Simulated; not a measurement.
# Al₂O₃: thermopower of holes and electrons

Corundum (Al₂O₃) in the trigonal space group R3̄c, a = 4.761 Å and c = 12.996 Å. The bands were computed in the unnamed code with PBEsol on 12 × 12 × 12 k-points. Transport follows from them with one relaxation time τ for all states and with bands that stay as they are when carriers are added. The run uses the measured cell.

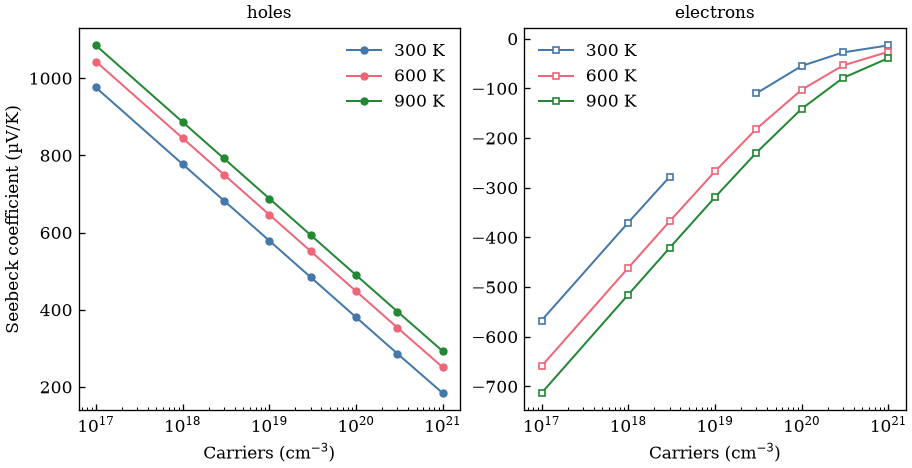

At 300 K and 10²⁰ carriers per cm³, S is 381 µV/K for holes and −55 µV/K for electrons. The larger value goes with the band edge that holds more states: the density-of-states masses at 300 K are 9.5 m_e for holes and 0.38 m_e for electrons, all valleys counted. At every doping shown |S| is larger at 900 K than at 300 K. A crystal with so wide a gap can hardly be doped like this; the curves show what its bands alone would give. Points that the mesh of k-points doesn't resolve are missing.

Wall times in the study that this comes from, which may hold more runs than are used here (unnamed code, PBEsol, Al2O3, 10 atoms, k-mesh 6×6×6, cutoff 420 eV), all on 4 threads of Arm Neoverse N1, shared host:

| run | dense mesh | wall time |
| --- | --- | --- |
| SCF | – | 3.4 s |
| SCF, dense-mesh levels and bands, from a saved state | 12×12×12 | 14 s |
| SCF and states at listed k-points, from a saved state | – | 11 s |
